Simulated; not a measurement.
# TaC (Fm-3m) under uniaxial strain along [110], part 2 of 2

Aim: how do the optical modes of TaC (Fm-3m) shift and split under this strain?

DFT LDA, scalar-relativistic, plane waves, PAW; PAW set soft_1.

So far. Step 3 (Tight relaxation): The forces vanish by symmetry and the pressure is 0.000 GPa, within the tolerances set. The cell now holds 10.75 Å³/atom.

The database entry behind the starting cell differs from later determinations by our own check (0.1 to 0.3 % short, probably kX units), so it need not match the best structure at ambient conditions.

## 4. Modes at rest

The force constants come from the linear response of the density to a displacement.

The modes at rest are the reference of the series.

input.yaml

```yaml
crystal:
  lattice:
    - [0.0, 2.2068843815, 2.2068843815]
    - [2.2068843815, 0.0, 2.2068843815]
    - [2.2068843815, 2.2068843815, 0.0]
  atoms:
    - { symbol: C, position: [0.5, 0.5, 0.5] }
    - { symbol: Ta, position: [0.0, 0.0, 0.0] }
kpoints:
  mp_grid: { grid: [16, 16, 16] }
hamiltonian:
  xc: lda
  pseudopotentials: { kind: paw, paw: { folder: soft_1 }, xc_functional: pbe }
scf:
  occupations: { method: methfessel_paxton, width: 0.2 }
output:
  eigenvalues: true
phonons:
  method: dfpt
```

Run with:

```
$ dft run input.yaml --threads 4 --pin off --max-ram 10240MiB --backend cpu --events-out ev --progress --plain --runs-dir out
```

Numbers of over 12 decimals in the logs are rounded to 6 here.

The log of the run:

```text
[...]
Crystal: 2 atoms, lattice volume = 21.497 Å³
Basis set: ecut = 420 eV, 411 PW (Γ), exchange–correlation on 48×48×48 points (8 copies of the dense FFT grid, shifted against one another)
Bands: 13, of which v1, the nominal top of the filled ones, is band 9 counted from 1 (8 counted from 0)
Symmetry: 48 space group operations
k-points: 349 of 4096 (irreducible under 8 space group operations, time reversal used)
[...]
SCF iter   1: F=—  HF=-9928.647240 eV  |F-HF|=—  |Δ(HF+E_count)|=         —  Δρ=1.09e-1  dr2=3.53e0  ethr=3.10e-3  ⟨swp⟩=5.0  Hψ=49107  notcnv=0
automatic band count: the SCF goes on with 17 bands, as 13 were too few: they end inside the smearing window of the response
[...]
SCF iter   2: F=—  HF=-9928.248220 eV  |F-HF|=—  |Δ(HF+E_count)|=   3.99e-1  S|Δr|=    0.00e0  Δρ=8.08e-2  dr2=1.96e0  ethr=3.10e-3  ⟨swp⟩=1.7  Hψ=9129  notcnv=0  defer=309
[...]
SCF iter   8: F=-9927.733796 eV  HF=-9927.733796 eV  |F-HF|=1.82e-12  |Δ(HF+E_count)|=  4.37e-11  S|Δr|=    0.00e0  Δρ=1.85e-7  dr2=4.72e-12  ethr=1.00e-12  ⟨swp⟩=9.3  Hψ=31698  notcnv=0
SCF 1 converged in 8 iterations: F = -9927.733796 eV  dr2 = 4.72e-12
[...]
DFPT response loops at Γ: preconditioner auto → Kerker (q_TF=auto, 2.624 Å⁻¹) (partly filled bands, converged f_vac=0.000); β = 1.00, the filter's whole step (`scf.mixing.beta` (0.50) is not read by the response loops under this deck's `scf.mixing.preconditioner`; to damp them name `kerker` or `kerker_dos`, under which they read `scf.mixing.beta`, and type it under 1.00, their step now; both keys bind the ground state too); Broyden in place of MSR1
SCF converged after 8 iterations
[...]
Free energy (F): -9927.733796 eV
[...]
Internal energy: -9927.736556 eV  (E = F + TS)
E sigma→0 (E₀):  -9927.734486 eV
Entropy (-TS):   0.002760 eV (1.380 meV/atom)
Fermi energy:    20.123755 eV
[...]
--- Band table (eV; the first three rows and the last of 349) ---
  k-point 0: bands = [... 5 lower, 18.7531, 18.7531, 18.7531, 19.6849, 19.6849, 19.6849, 20.8355, 20.8355, ... 4 higher]
  k-point 1: bands = [... 5 lower, 18.1634, 18.5144, 18.5144, 19.2853, 19.2853, 20.0473, 21.6999, 21.6999, ... 4 higher]
  k-point 2: bands = [... 5 lower, 17.1363, 17.6392, 17.6392, 19.4451, 19.4451, 20.4795, 23.0826, 23.0826, ... 4 higher]
  k-point 348: bands = [... 5 lower, 14.7728, 15.1528, 15.1528, 21.8173, 21.8173, 24.4136, 25.3304, 26.9110, ... 4 higher]
--- Phonons (Γ-DFPT): 2 representative perturbations + reference, on 349 of 4096 k-points (Σ response iterations 6) ---
  k mesh reduced under 8 symmetry operations, with k and −k counted as one. Each operation leaves every solved perturbation unchanged. A smaller set is not used because it would not reduce the number of displacements times k-points to solve
  ASR residual: 1.342e-4 → 0.000e0 eV/Å²; symmetrization residual: 7.181e-7 eV/Å²
  ASR residual per site (eV/Å²): 1.34e-4 6.21e-5
  Γ frequencies (cm⁻¹): 0.00 0.00 0.00 574.30 574.30 574.30
  non-analytic LO–TO correction: not included (Born effective charges unavailable; polar crystals: no LO–TO splitting at Γ)
```

Wall time 8.4 s (4 threads of Arm Neoverse V1, shared host); peak memory 0.62 GiB.

The column dr2 measures how far the density is from self-consistency, as an energy; F and HF (Harris–Foulkes) agree once it is small.

This step gave:

```
sum-rule residual before enforcement                    : 1.34e-4 eV/Å²
point group                                             : m-3m
highest optical mode at the zone centre (no LO-TO term) : 574.3 cm⁻¹
lowest optical zone-centre mode                         : 574.3 cm⁻¹
```

Patterns of degenerate modes are one choice out of their space. The modes at Γ (shares of kinetic energy by element, %):

```tsv
mode	frequency (cm⁻¹)	symmetry	C %	Ta %
1	0.0	acoustic	6	94
2	0.0	acoustic	6	94
3	0.0	acoustic	6	94
4	574.3	T1u	94	6
5	574.3	T1u	94	6
6	574.3	T1u	94	6
```

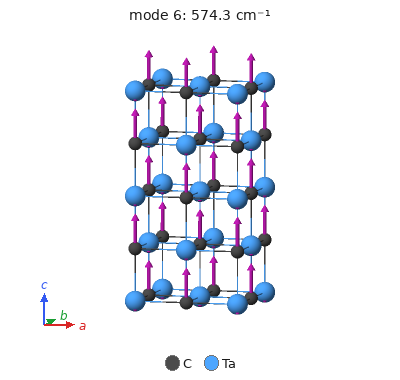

Displacement patterns of mode 6 at Γ; arrows are exaggerated. 1×1×2 conventional cells are drawn. Some periodic images of atoms are drawn too.

Before it was imposed, the acoustic sum rule was missed by 1.3e-4 eV/Å². Small misses are needed for a sound result but don't prove that mesh and cutoff are converged. The lowest optical mode is real, 574 cm⁻¹.

## 5. Relaxation of a member: uniaxial strain of +4 % along [110]

The cell takes a uniaxial strain of +4 % along [110]. The strained length and the angles are held, while the rest of the cell and the atoms relax.

input.yaml, the sections that differ from step 4:

```yaml
crystal:
  lattice:
    - [0.0568049815, 2.2383547752, 2.2012990297]
    - [2.2383547752, 0.0568049815, 2.2012990297]
    - [2.2951597567, 2.2951597567, 0.0]
  atoms:
    - { symbol: C, position: [0.5, 0.5, 0.5] }
    - { symbol: Ta, position: [0.0, 0.0, 0.0] }
  conventional_axes: [[0, 0, 1], [1, -1, 0], [1, 1, -1]]
output:
  forces: true
  stress: true
  eigenvalues: true
relax:
  adjacent_minimum: "off"
  f_tol: 0.001
  max_steps: 60
  cell: { stress_tol: 0.01, fix: [a, angles] }
# kpoints, hamiltonian, scf: as in step 4
# phonons: removed
```

The log of the run:

```text
[...]
Crystal: 2 atoms, lattice volume = 22.044 Å³
Basis set: ecut = 420 eV, 427 PW (Γ)
Bands: 13, of which v1, the nominal top of the filled ones, is band 9 counted from 1 (8 counted from 0)
Symmetry: 8 space group operations
[...]
k-points: 621 of 4096
[...]
k-point 620: bands = [... 5 lower, 15.1004, 15.3278, 17.6385, 18.2662, 22.3911, 23.8180, 23.8548, 26.7602]
--- Relaxed structure (6 steps of the walk, 6 accepted, 2 SCFs on fresh bases) ---
[...]
cell:  # Å, volume = 21.9356 Å³
    - [0.060887, 2.234273, 2.198716]
    - [2.234273, 0.060887, 2.198716]
    - [2.2951597567, 2.2951597567, 0.0]
  atoms:
    - { symbol: C, position: [0.5, 0.5, 0.5] }
    - { symbol: Ta, position: [0, 0, 0] }
[key lines of the parts left out:]
SCF converged after 3 iterations
Free energy (F): -9927.677994 eV
Fermi energy:    19.690621 eV
P = ⅓ Tr σ = -6.6369 GPa (-66.369 kbar)
```

Run time: 20 s. Hardware: 4 threads; peak memory 0.53 GiB; 76 s of CPU time.

The steps of the relaxation:

```tsv
step	energy less that of the first step (eV)	largest force component (eV/Å)	pressure (GPa)	volume (Å³)
1	0.0000	0.0000	-8.25	22.04
2	-0.0005	0.0000	-5.28	21.85
3	-0.0009	0.0000	-6.66	21.94
4	-0.0009	0.0000	-6.64	21.94
5	-0.0009	0.0000	-6.64	21.94
6*	-0.0007	0.0000	-6.64	21.94
7	-0.0007	0.0000	-6.64	21.94
8*	-0.0007	0.0000	-6.64	21.94
```

Relaxation steps marked * repeat the geometry before them on a plane-wave basis chosen anew for their cell, so energy and pressure can jump there.

The run keeps the 8 symmetry operations that it works with, so distortions that break them were not tested.

```tsv
conventional cell, symmetrised	before	after	change
a (Å)	3.085	3.074	-0.4 %
b (Å)	3.246	3.246	-0.0 %
c (Å)	4.403	4.397	-0.1 %
volume (Å³/atom)	11.02	10.97	-0.5 %
```

Final coordinates:

```xyz
2
Lattice="0.0609 2.2343 2.1987 2.2343 0.0609 2.1987 2.2952 2.2952 0.0000" Properties=species:S:1:pos:R:3 pbc="T T T"
C     2.2952    2.2952    2.1987
Ta    0.0000    0.0000    0.0000
```

Numbers from this step:

- pressure: -6.637 GPa
- volume per atom: 10.97 Å³

The forces vanish by symmetry.

The cell shrank by 0.5 % in volume.

## 6. Zone-centre modes of the member: uniaxial strain of +4 % along [110]

The zone-centre modes follow for uniaxial strain of +4 % along [110].

input.yaml, the sections that differ from step 5:

```yaml
crystal:
  lattice:
    - [0.0608870132, 2.2342727435, 2.1987160572]
    - [2.2342727435, 0.0608870132, 2.1987160572]
    - [2.2951597567, 2.2951597567, 0.0]
  atoms:
    - { symbol: C, position: [0.5, 0.5, 0.5] }
    - { symbol: Ta, position: [0.0, 0.0, 0.0] }
output:
  eigenvalues: true
phonons:
  method: dfpt
# kpoints, hamiltonian, scf: as in step 5
# relax: removed
```

The log of the run:

```text
zone centre: on kpoints.mp_grid the ground state, and the responses unless they are solved on pairs of k-points, stand on 1098 of the mesh's 4096 k-points, reduced under 4 symmetry operations, with k and −k counted as one. Each operation leaves every solved displacement unchanged or reverses it
[...]
Crystal: 2 atoms, lattice volume = 21.936 Å³
Basis set: ecut = 420 eV, 427 PW (Γ), exchange–correlation on 48×48×48 points (8 copies of the dense FFT grid, shifted against one another)
Bands: 13, of which v1, the nominal top of the filled ones, is band 9 counted from 1 (8 counted from 0)
Symmetry: 8 space group operations
k-points: 1098 of 4096 (irreducible under 4 space group operations)
[...]
SCF iter   1: F=—  HF=-9928.570607 eV  |F-HF|=—  |Δ(HF+E_count)|=         —  Δρ=1.06e-1  dr2=3.48e0  ethr=3.10e-3  ⟨swp⟩=5.0  Hψ=155019  notcnv=0  defer=1
[...]
SCF iter   8: F=-9927.677994 eV  HF=-9927.677994 eV  |F-HF|=1.82e-12  |Δ(HF+E_count)|=  2.73e-11  S|Δr|=    0.00e0  Δρ=2.72e-7  dr2=8.72e-12  ethr=1.00e-12  ⟨swp⟩=9.5  Hψ=99714  notcnv=0
SCF 1 converged in 8 iterations: F = -9927.677994 eV  dr2 = 8.72e-12
[...]
SCF converged after 8 iterations
[...]
Free energy (F): -9927.677994 eV
[...]
Internal energy: -9927.678811 eV  (E = F + TS)
E sigma→0 (E₀):  -9927.678199 eV
Entropy (-TS):   0.000817 eV (0.409 meV/atom)
Fermi energy:    19.690621 eV
[...]
--- Band table (eV; the first three rows and the last of 1098) ---
  k-point 0: bands = [... 5 lower, 17.8984, 18.3912, 18.7068, 19.0411, 19.3079, 19.4552, 20.3018, 20.5038, ... 4 higher]
  k-point 1: bands = [... 5 lower, 17.4707, 17.9757, 18.3807, 18.9251, 19.1343, 19.5064, 21.1627, 21.2815, ... 4 higher]
  k-point 2: bands = [... 5 lower, 16.5170, 17.1660, 17.5004, 18.9954, 19.3463, 19.9878, 22.4621, 22.5994, ... 4 higher]
  k-point 1097: bands = [... 5 lower, 15.1004, 15.3278, 17.6385, 18.2662, 22.3911, 23.8180, 23.8548, 26.7602, ... 4 higher]
[...]
ASR residual: 1.102e-4 → 0.000e0 eV/Å²; symmetrization residual: 1.024e-6 eV/Å²
  ASR residual per site (eV/Å²): 5.84e-5 1.10e-4
  Γ frequencies (cm⁻¹): 0.00 0.00 0.00 519.27 537.37 589.29
[...]
```

The job ended after 36 s (4 threads; peak memory 1.2 GiB; 2.2 min of CPU time).

Numbers from this step:

```
sum-rule residual before enforcement                    : 1.10e-4 eV/Å²
point group                                             : mmm
highest optical mode at the zone centre (no LO-TO term) : 589.3 cm⁻¹
lowest optical zone-centre mode                         : 519.3 cm⁻¹
```

Patterns of degenerate modes are one choice out of their space. The modes at Γ (shares of kinetic energy by element, %):

```tsv
mode	frequency (cm⁻¹)	symmetry	C %	Ta %
1	0.0	acoustic	6	94
2	0.0	acoustic	6	94
3	0.0	acoustic	6	94
4	519.3	B2u	94	6
5	537.4	B3u	94	6
6	589.3	B1u	94	6
```

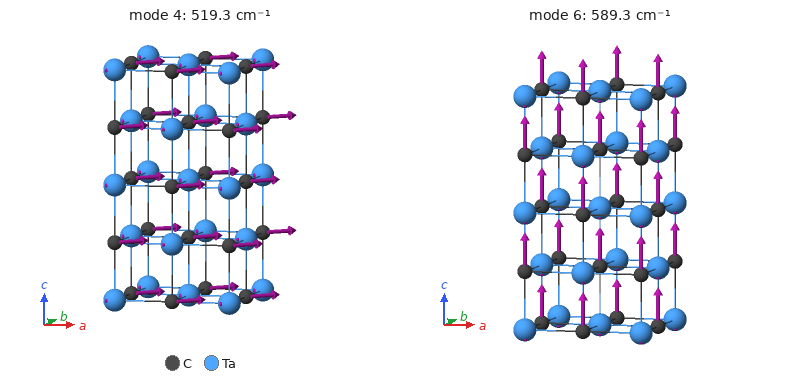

Displacement patterns of modes 4 and 6 at Γ; arrows are exaggerated. 1×1×2 conventional cells are drawn. Some periodic images of atoms are drawn too.

The lowest optical mode is real, 519 cm⁻¹, and the highest lies at 589.3 cm⁻¹.

Between step 4 and this run (strain 4 %) the value for the highest optical mode at the zone centre (no LO-TO term) moves from 574 cm⁻¹ to 589 cm⁻¹ (+3 %).

## 7. A member of the series: uniaxial strain of -4 % along [110]

The cell takes a uniaxial strain of -4 % along [110]. The strained length and the angles are held, while the rest of the cell and the atoms relax.

input.yaml, the sections that differ from step 6:

```yaml
crystal:
  lattice:
    - [-0.0584336964, 2.1770427027, 2.2117730037]
    - [2.1770427027, -0.0584336964, 2.2117730037]
    - [2.1186090063, 2.1186090063, 0.0]
  atoms:
    - { symbol: C, position: [0.5, 0.5, 0.5] }
    - { symbol: Ta, position: [0.0, 0.0, 0.0] }
  conventional_axes: [[0, 0, 1], [1, -1, 0], [1, 1, -1]]
output:
  forces: true
  stress: true
  eigenvalues: true
relax:
  adjacent_minimum: "off"
  f_tol: 0.001
  max_steps: 60
  cell: { stress_tol: 0.01, fix: [a, angles] }
# kpoints, hamiltonian, scf: as in step 6
# phonons: removed
```

The log of the run:

```text
[...]
Crystal: 2 atoms, lattice volume = 20.950 Å³
Basis set: ecut = 420 eV, 403 PW (Γ)
Bands: 13, of which v1, the nominal top of the filled ones, is band 9 counted from 1 (8 counted from 0)
Symmetry: 8 space group operations
[...]
k-points: 621 of 4096
[...]
k-point 620: bands = [... 5 lower, 15.7799, 15.9590, 18.6435, 19.3203, 23.4408, 24.9866, 24.9881, 27.8817]
--- Relaxed structure (5 steps of the walk, 5 accepted, 2 SCFs on fresh bases) ---
[...]
cell:  # Å, volume = 21.0658 Å³
    - [-0.063819, 2.182428, 2.213293]
    - [2.182428, -0.063819, 2.213293]
    - [2.1186090063, 2.1186090063, 1.4614920354601199e-19]
  atoms:
    - { symbol: C, position: [0.5, 0.5, 0.5] }
    - { symbol: Ta, position: [0, 0, 0] }
[key lines of the parts left out:]
SCF converged after 3 iterations
Free energy (F): -9927.669926 eV
Fermi energy:    20.601694 eV
P = ⅓ Tr σ = 7.9012 GPa (79.012 kbar)
```

Wall time 18 s (4 threads); peak memory 0.53 GiB; 69 s of CPU time.

The steps of the relaxation:

```tsv
step	energy less that of the first step (eV)	largest force component (eV/Å)	pressure (GPa)	volume (Å³)
1	0.0000	0.0000	10.09	20.95
2	-0.0006	0.0000	6.70	21.13
3	-0.0010	0.0000	7.87	21.07
4	-0.0010	0.0000	7.90	21.07
5*	-0.0012	0.0000	7.91	21.07
6	-0.0012	0.0000	7.90	21.07
7*	-0.0012	0.0000	7.90	21.07
```

Relaxation steps marked * repeat the geometry before them on a plane-wave basis chosen anew for their cell, so energy and pressure can jump there.

The run keeps the 8 symmetry operations that it works with, so distortions that break them were not tested.

```tsv
conventional cell, symmetrised	before	after	change
a (Å)	2.996	2.996	+0.0 %
b (Å)	3.161	3.177	+0.5 %
c (Å)	4.424	4.427	+0.1 %
volume (Å³/atom)	10.48	10.53	+0.6 %
```

Final coordinates:

```
C Ta
1.0
    -0.06382    2.18243    2.21329
     2.18243   -0.06382    2.21329
     2.11861    2.11861    0.00000
C Ta
1 1
Direct
  0.50000 0.50000 0.50000
  0.00000 0.00000 0.00000
```

This step gave:

```yaml
pressure: 7.901 GPa
volume_per_atom: 10.53 Å³
```

The forces vanish by symmetry.

The cell grew by 0.6 % in volume.

## 8. Modes of this member: uniaxial strain of -4 % along [110]

The zone-centre modes follow for uniaxial strain of -4 % along [110].

input.yaml, the sections that differ from step 7:

```yaml
crystal:
  lattice:
    - [-0.0638187938, 2.1824278001, 2.213292804]
    - [2.1824278001, -0.0638187938, 2.213292804]
    - [2.1186090063, 2.1186090063, 0.0]
  atoms:
    - { symbol: C, position: [0.5, 0.5, 0.5] }
    - { symbol: Ta, position: [0.0, 0.0, 0.0] }
output:
  eigenvalues: true
phonons:
  method: dfpt
# kpoints, hamiltonian, scf: as in step 7
# relax: removed
```

The log of the run:

```text
[...]
Crystal: 2 atoms, lattice volume = 21.066 Å³
Basis set: ecut = 420 eV, 403 PW (Γ), exchange–correlation on 48×48×48 points (8 copies of the dense FFT grid, shifted against one another)
Bands: 13, of which v1, the nominal top of the filled ones, is band 9 counted from 1 (8 counted from 0)
Symmetry: 8 space group operations
k-points: 1098 of 4096 (irreducible under 4 space group operations)
[...]
k-point 2: bands = [... 5 lower, 17.7796, 17.7986, 18.1191, 19.5322, 19.8426, 21.0105, 23.5841, 23.7796, ... 4 higher]
  k-point 1097: bands = [... 5 lower, 15.7799, 15.9590, 18.6435, 19.3203, 23.4408, 24.9866, 24.9881, 27.8817, ... 4 higher]
[...]
ASR residual: 4.596e-5 → 0.000e0 eV/Å²; symmetrization residual: 1.315e-6 eV/Å²
  ASR residual per site (eV/Å²): 3.50e-5 4.60e-5
  Γ frequencies (cm⁻¹): 0.00 0.00 0.00 556.72 606.96 615.05
[...]
[key lines of the parts left out:]
SCF converged after 8 iterations
Free energy (F): -9927.669926 eV
Fermi energy:    20.601695 eV
```

It took 35 s on 4 threads; peak memory 1.2 GiB; 2.2 min of CPU time.

Numbers from this step:

* sum-rule residual before enforcement: 4.60e-5 eV/Å²
* highest optical mode at the zone centre (no LO-TO term): 615.0 cm⁻¹
* lowest optical zone-centre mode: 556.7 cm⁻¹

Patterns of degenerate modes are one choice out of their space. Modes at Γ, with each element's share of the kinetic energy:

```tsv
mode	frequency (cm⁻¹)	symmetry	C %	Ta %
1	0.0	acoustic	6	94
2	0.0	acoustic	6	94
3	0.0	acoustic	6	94
4	556.7	B1u	94	6
5	607.0	B2u	94	6
6	615.0	B3u	94	6
```

The lowest optical mode is real, 557 cm⁻¹, and the highest lies at 615.0 cm⁻¹.

For the highest optical mode at the zone centre (no LO-TO term), step 4 gave 574 cm⁻¹; this run, with strain -4 %, gives 615 cm⁻¹ (+7 %).

## 9. The series together

The members are set side by side, also those not shown above.

Stress is positive in compression; energies are extrapolated to zero smearing, and E0 is that at rest; the edges not held and the atoms are relaxed in each cell; all runs use 16×16×16 k points and Methfessel-Paxton smearing of 0.2 eV. State of the crystal along the series:

```tsv
strain (%)	stress along the axis (GPa)	free strain along [-110] (%)	free strain along [001] (%)	E - E0 (meV/atom)
-4	23.7	1.784	0.2904	32.08
-3	17.66	1.296	0.2215	17.91
-2	11.7	0.8353	0.1494	7.884
-1	5.785	0.4057	0.07538	1.951
0	1.17e-4	0	0	0
1	-5.58	-0.3896	-0.07621	1.883
2	-10.83	-0.7706	-0.1574	7.413
3	-15.61	-1.148	-0.2531	16.29
4	-19.91	-1.518	-0.3701	28.14
```

Optical modes are counted from below at rest and tracked from member to member by their patterns, and modes that stay within 0.3 cm⁻¹ of each other stand once; labels, where given, are those at rest; the edges not held and the atoms are relaxed in each cell; all runs use 16×16×16 k points and Methfessel-Paxton smearing of 0.2 eV. Optical modes along the series:

```tsv
strain (%)	optical mode 1 T1u, moving along [110] (cm⁻¹)	optical mode 2 T1u, moving along [-110] (cm⁻¹)	optical mode 3 T1u, moving along [001] (cm⁻¹)
-4	615	607	556.7
-3	606.9	599	561.2
-2	597.1	591.2	565.7
-1	586.3	583	570.1
0	574.3	574.3	574.3
1	561	565.2	578.2
2	547	556	582
3	532.9	546.8	585.7
4	519.3	537.4	589.3
```

Value and slope at zero strain of a cubic (a lower polynomial where under five rows exist) through the rows within 2 % of rest. Slopes at rest:

```tsv
mode	frequency (cm⁻¹)	shift per percent of strain (cm⁻¹)	shift per GPa of compressive stress (cm⁻¹)
optical mode 1 T1u, moving along [110]	574.2	-12.64	2.22
optical mode 2 T1u, moving along [-110]	574.3	-8.93	1.57
optical mode 3 T1u, moving along [001]	574.3	4.05	-0.71
```

## 10. Results

- members: 9
- highest optical mode at the zone centre (no LO-TO term), at rest: 574.3 cm⁻¹
- Young’s modulus along [110]: 570 GPa
- optical mode 1 T1u, moving along [110], shift per percent: -12.64 cm⁻¹
- optical mode 2 T1u, moving along [-110], shift per percent: -8.93 cm⁻¹
- optical mode 3 T1u, moving along [001], shift per percent: 4.05 cm⁻¹

**Reading.** The stress changes by 5.70 GPa for each percent, a Young’s modulus of 570 GPa along [110]. For each percent the free edges respond with -0.40 % along [-110] and -0.08 % along [001]. The strain lowers the symmetry: the level at 574.3 cm⁻¹ splits, into 615.0, 607.0 and 556.7 cm⁻¹ at -4 %. The fastest shift in the table of slopes is -12.6 cm⁻¹ for each percent (optical mode 1 T1u, moving along [110]), or 2.2 cm⁻¹ for each GPa of compressive stress. For small strain, the measured shift of a line that Raman or infrared light can see, divided by its slope, estimates the stress, if the state of stress is of this kind. These are harmonic frequencies at zero temperature: anharmonic shifts, linewidths and thermal expansion are left out. Spin-orbit coupling is left out, which can matter for the heavy elements here. With no gap, or one that is small against the smearing, the frequencies hang on the k mesh and the smearing, most of all near Kohn anomalies. The runs are without spin polarisation, although the cell has an odd electron count. The PAW files were made for PBE; the program adapts parts of them to the functional of the run, but their partial waves stay those of PBE, an approximation that was not tested in this session. Only the zone centre was solved, so an instability at another wavevector cannot show here.

[Logs are printed without paths, hosts, clocks, repeated set-up lines and the standing remarks that a program may print on its own settings, such as how far it seeks lower states.]

[Hosts, paths, dates, database ids (printed as entryN), source tags and the programs' standing remarks are cut or masked in the printed files.]
